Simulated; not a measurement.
# The substitutional impurity Ba_Li in LiF (Fm-3m) at charge −1, part 2 of 2

One charge state (−1) of a substitutional impurity in LiF (Fm-3m), run in a cell of 54 host atoms with 1 Li taken out and 1 Ba put in.

Plane-wave PAW DFT, PBEsol; relaxation and single points of a defect supercell at fixed charge in a uniform background.

So far: The starting structure; Relaxation, PBEsol.

### Step 3. Single point on the relaxed structure

Level of this step: plane-wave PAW DFT, PBEsol; single point of a charged defect supercell on the structure relaxed with PBEsol; PAW set soft_1.

The relaxed structure is kept and the sampling changed to a 2×2×2 shifted mesh. This run also reports how far each state near the gap is spread.

The sampling is now a 2×2×2 shifted mesh.

File qm1.point/input.yaml:

```yaml
crystal:
  checkpoint: "../qm1.relax.run"
  host: checkpoint
total_charge: -1
basis:
  ecutwfc: 420
  xc_grid: 2
hamiltonian:
  xc: pbesol
  pseudopotentials: { kind: paw, paw: { folder: soft_1 }, xc_functional: pbe }
kpoints:
  mp_grid: { grid: [2, 2, 2], shift: [0.5, 0.5, 0.5] }
scf:
  occupations: { method: fermi_dirac, width: 0.01 }
  max_iter: 60
output:
  forces: true
  eigenvalues: true
  charged_corrections:
    epsilon: 2.09
    static_epsilon: 9.46
    defect_position: [0.666667, 0.666667, 0.333333]
  eigenstates: { localisation: true }
  populations: true
  band_densities: [{ bands: [v1, v1] }, { bands: [c1, c1] }]
  write_density: true
  write_potential: true
  volumetric_format: npy
  elf: true
checkpoint:
  read: "../qm1.relax.run"
  write: "../qm1.point.run"
  compress: false
  write_wavefunctions: false
  write_every: 100000
```

The run is started by

```bash
$ dft run input.yaml --threads 4 --pin off --max-ram 7536MiB --backend cpu --events-out ev --progress --plain --runs-dir out
```

Numbers of over 12 decimals in the logs are rounded to 6 here.

Output:

```text
[...]
crystal.checkpoint: the structure is that of <dir>, a `relax` run, at its step 13: its result, under pbesol at a charge of -1 e; 54 atoms read, 0 with a starting moment; crystal.structure_sha256 for this input is
[...]
Crystal: 54 atoms, lattice volume = 434.138 Å³
Basis set: ecut = 420 eV, 8441 PW (Γ), exchange–correlation on 120×120×120 points (8 copies of the dense FFT grid, shifted against one another)
Bands: 193, of which v1, the nominal top of the filled ones, is band 139 counted from 1 (138 counted from 0)
Symmetry: 1 space group operations
[...]
k-points: 4 of 8 (time reversal used)
[...]
Stability of the state it starts from, as read at its close in the unpolarized treatment: not read negative (Ritz values of 1 − χ₀K, real part plus size of imaginary part, from 1.1 to 1.2, by its mixing steps under no symmetry)
[...]
iter 1 solved again at ethr=9.22e-6 eV; its pass at ethr=3.10e-3 eV (dr2=2.56e-2 eV) is discarded
[...]
SCF iter   7: F=-32819.093363 eV  HF=-32819.093363 eV  |F-HF|=9.90e-10  |Δ(HF+E_count)|=   1.44e-7  Δρ=2.15e-6  dr2=2.12e-8  ethr=3.60e-11  ⟨swp⟩=15.8  Hψ=6073  notcnv=0
SCF 1 converged in 7 iterations: F = -32819.093363 eV  dr2 = 2.12e-8
[...]
SCF converged after 7 iterations
Free energy (F): -32819.093363 eV
[...]
Internal energy: -32819.093363 eV  (E = F + TS)
E sigma→0 (E₀):  -32819.093363 eV
Fermi energy:    10.889171 eV
[...]
--- Forces (eV/Å), atoms counted from 1 ---
  atom   1  Li     0.00240511     0.00206856    -0.00609885
  atom   2  F      0.00594385     0.00373865    -0.00868848
  [... 18 atoms left out ...]
  atom  21  Li    -0.02097520     0.02616097     0.00023943
  [... 6 atoms left out ...]
  atom  28  F      0.02722774     0.02740356    -0.05550599
  [... 3 atoms left out ...]
  atom  32  F      0.02306935    -0.11074394     0.00018485
  [... 1 atom left out ...]
  atom  34  F      0.10541474    -0.02147469     0.00348244
  [... 9 atoms left out ...]
  atom  44  F     -0.11319103     0.02306701     0.00261011
  [... 1 atom left out ...]
  atom  46  F     -0.01918904     0.10260380     0.00444619
  [... 2 atoms left out ...]
  atom  49  Li     0.04161542     0.04055749     0.02634746
  atom  50  F     -0.02447850    -0.02321557     0.04230833
  atom  51  Ba     0.00585036     0.00678376     0.00994046
  [... 1 atom left out ...]
  atom  53  Li    -0.04522797    -0.04288984    -0.02822303
  [... 1 atom left out ...]
  max |Σ_I F_I| component: 8.16e-6 eV/Å
--- Charged-cell corrections in eV (Makov–Payne, q = -1.000 e, ε = 2.090 of the electrons, 9.460 with the ions) ---
[...]
E_corr1          = +1.314032  (monopole, q²α_M/2εL)
  F Makov-Payne    = n/a  (the rows are of the electrons' constant alone; dft place-levels tells what screens the charge)
[...]
--- Band table (eV) ---
[...]
[... further k-points left out ...]
--- Löwdin populations: 54 sites ---
  site symbol       q [e]
     0     Li      2.2244
     1      F      7.7250
  [... 18 atoms left out ...]
    20     Li      2.2436
  [... 6 atoms left out ...]
    27      F      7.7386
  [... 3 atoms left out ...]
    31      F      7.7380
  [... 1 atom left out ...]
    33      F      7.7379
  [... 9 atoms left out ...]
    43      F      7.7380
  [... 1 atom left out ...]
    45      F      7.7379
  [... 2 atoms left out ...]
    48     Li      2.3280
    49      F      7.7384
    50     Ba      8.2792
  [... 1 atom left out ...]
    52     Li      2.3268
  [... 1 atom left out ...]
  spilling = 0.008724 (of n_electrons = 278.000000)
--- Band densities, each state counted as filled ---
  window                                       electrons  max residual (eV)  cut levels
  bands: [v1, v1]                               2.000000             3.0e-9           0
  bands: [c1, c1]                               2.000000             5.4e-5           0
```

The job ended after 31 s (4 threads of Arm Neoverse V1, shared host; peak memory 1.8 GiB).

In the SCF lines HF is the Harris–Foulkes energy and dr2 the Hartree energy of the density residual, in eV; the loop may stop once dr2 is under the threshold and the program's other checks hold. Hψ counts applications of the Hamiltonian.

Under PBEsol at a 2×2×2 shifted mesh the largest force component on this structure is 0.11 eV/Å, so it isn't at rest in these settings.

From eigenstates.tsv, first k-point; energies on the run's zero. The participation number counts the atoms that a state is spread over, of 54; bands count from 0.

```csv
spin,band,energy (eV),occupation,participation,largest share on,share
both,133,2.064,2.00,10.2,F2,0.14
both,134,2.127,2.00,15.9,F50,0.11
both,135,2.424,2.00,11.4,F44,0.13
both,136,2.627,2.00,5.5,F28,0.28
both,137,2.720,2.00,8.8,F44,0.15
both,138,10.172,2.00,13.9,Ba51,0.17
both,139,11.489,0.00,7.9,Ba51,0.32
both,140,11.512,0.00,44.0,Ba51,0.06
both,141,11.579,0.00,6.5,Ba51,0.36
both,142,12.060,0.00,20.9,Li49,0.08
both,143,12.391,0.00,46.6,Ba51,0.05
```

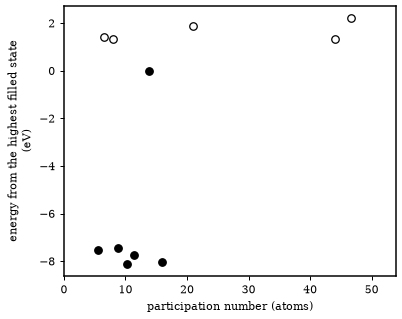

States next to the filling edge at the first k-point: energy against spread. Filled marks are occupied, open marks empty.

Under PBEsol at the first k-point of a 2×2×2 shifted mesh, the highest filled state is spread over 14 of 54 atoms, and the lowest empty one, 1.32 eV above it, is spread over 8 of 54 atoms.

Valence electrons by atom (Löwdin), nearest atoms first, with the excess over far atoms of the same element, which can also hold differences between inequivalent host sites (the log counts sites from 0):

```csv
atom,distance from the centre (Å),electrons,excess
Ba51,0.01,8.279,-
F34,2.38,7.738,0.012
F32,2.38,7.738,0.012
F46,2.39,7.738,0.012
F28,2.39,7.739,0.012
F50,2.40,7.738,0.012
F44,2.40,7.738,0.012
Li53,2.95,2.327,0.100
```

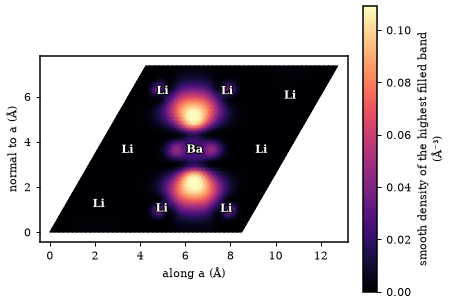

Smooth density of the highest filled band in the ac plane at fractional y = 0.667, through the centre, with atoms of Li and Ba within 0.45 Å of it.

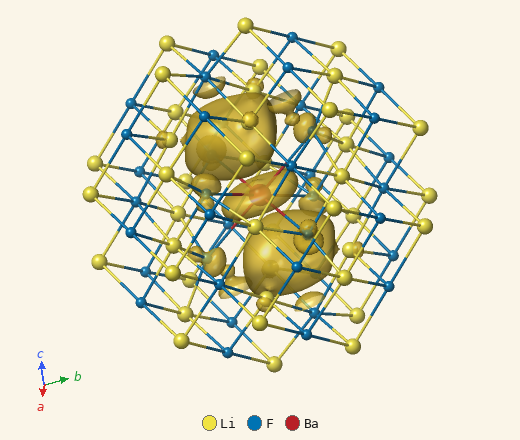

Surface of smooth density of the highest filled band = 0.022 Å⁻³, which holds about 70 % of the integral of its size. Atoms within 5.5 Å of the centre are drawn.

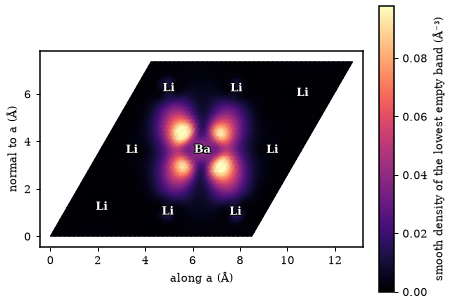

Smooth density of the lowest empty band in the ac plane at fractional y = 0.667, through the centre, with atoms of Li and Ba within 0.45 Å of it.

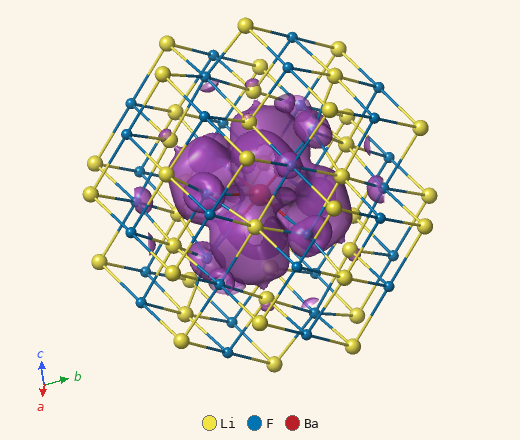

Surface of smooth density of the lowest empty band = 0.012 Å⁻³, which holds about 70 % of the integral of its size. Atoms within 5.5 Å of the centre are drawn.

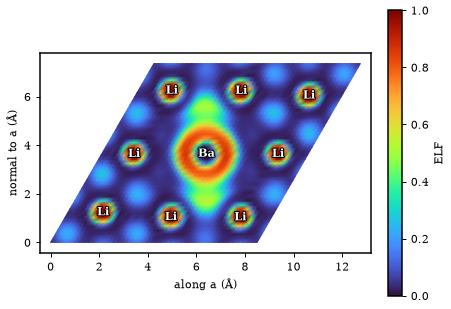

ELF in the ac plane at fractional y = 0.667, through the centre, with atoms of Li and Ba within 0.45 Å of it. It is the smooth field of the valence electrons, not physical close to the nuclei.

From the caveats of place-levels on the PBEsol run of this state at a 2×2×2 shifted mesh, each cut to its opening words:

- charge −1: it parts from the run at its places by a charge that spreads by about 2.9 Å along one vector (1.2 Å or more is wide), by its potential at epsilon 2.09, taken [...]
- charge −1: its alignment with the host at atomic sites is doubtful: the cell is too small to show whether the defect's potential has decayed: take a larger one

### Step 4. Results

```json
{
 "charge": "−1",
 "total moment": "none, the run has no spin polarisation",
 "energy gained in the first finished relaxation of this state as set up": "9.25 eV, from the randomly displaced start",
 "largest displacement from the ideal sites": "0.50 Å",
 "neighbours of Ba51": "F 2.39, F 2.39, F 2.39, F 2.39, F 2.39, F 2.40 Å",
 "move of Ba51 off its site": "0.00 Å",
 "highest filled state at the first k-point": "spread over 14 of 54 atoms",
 "lowest empty state at the first k-point": "1.32 eV above it, spread over 8 of 54 atoms"
}
```

In words: At charge −1 the cell relaxes by 9.25 eV from its start (a figure that depends in part on that start) in its first finished relaxation; after the last one (PBEsol) atoms stand up to 0.50 Å from the ideal sites; at the first k-point the highest filled state is spread over 14 of 54 atoms and the lowest empty one lies 1.32 eV above it. place-levels (PBEsol) holds charge −1 at 0 μB, and puts (0/−1) at 9.13 eV above the valence top, with a gap of 9.06 eV. The energy fell by 9.247 eV from the randomly displaced start; against the sites as typed, F28 ends farthest off, by 0.50 Å, once the mean shift is taken out. Against a neutral run at the same places, place-levels reads the difference in charge as wide (2.85 Å where it is widest against the cell, wide from 1.20 Å); the carrier so read can be that of either run. Keep in mind: the images are only 8.5 Å apart; PBEsol makes the gap too small and tends to spread out bound carriers; spin–orbit coupling, which can matter with heavy atoms, is left out; force components of up to 0.11 eV/Å remain in a run at the final settings.

[Logs are printed without paths, hosts, clocks, repeated set-up lines and the standing remarks that a program may print on its own settings, such as how far it seeks lower states.]

[Hosts, paths, dates, database ids (printed as entryN), source tags and the programs' standing remarks are cut or masked in the printed files.]

[A defect's name tells the site on which it was built; relaxed atoms can leave that site.]

[For some hosts the program warned that the k-mesh of the response run may be too coarse for force constants and the static dielectric constant; such warnings are not shown here.]
